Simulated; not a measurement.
# Relaxation around Ba on the Ca site in CaO

Ba on the Ca site in CaO, a crystal with space group Fm3̄m: neutral, in a supercell of 54 atoms. The atoms were relaxed with r²SCAN.

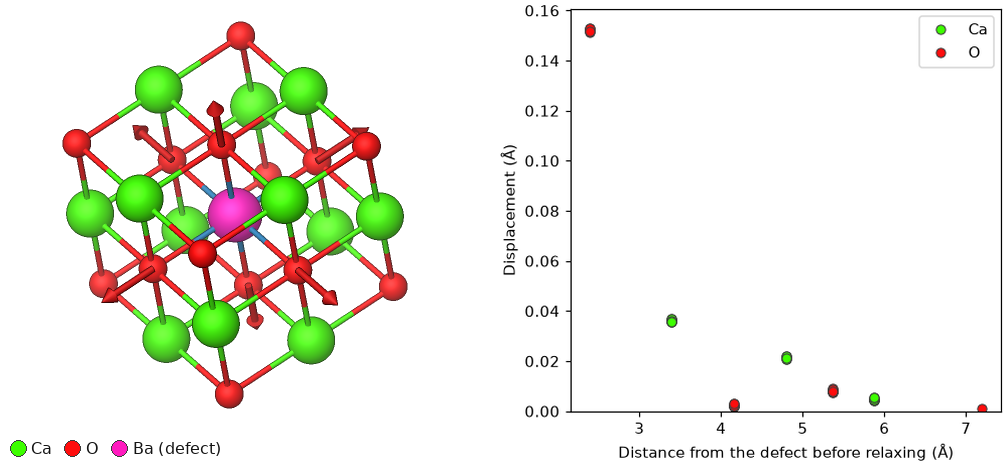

Left: the surroundings of the defect before relaxing, with arrows 10 times as long as the displacements. Right: how far each other atom moves.

The nearest neighbours of the Ba atom are six O. Their distance from it grows from 2.40 to 2.55 Å on average. The largest displacement of another atom is 0.15 Å; beyond 5.1 Å, half the shortest distance between a defect and its periodic image, no atom moves by more than 0.01 Å.

Run time: 1.7 min on 4 threads of Arm Neoverse V1, shared host (relaxation of atoms, r2SCAN, BaCa26O27, 54 atoms, k-mesh 1×1×1, cutoff 500 eV).
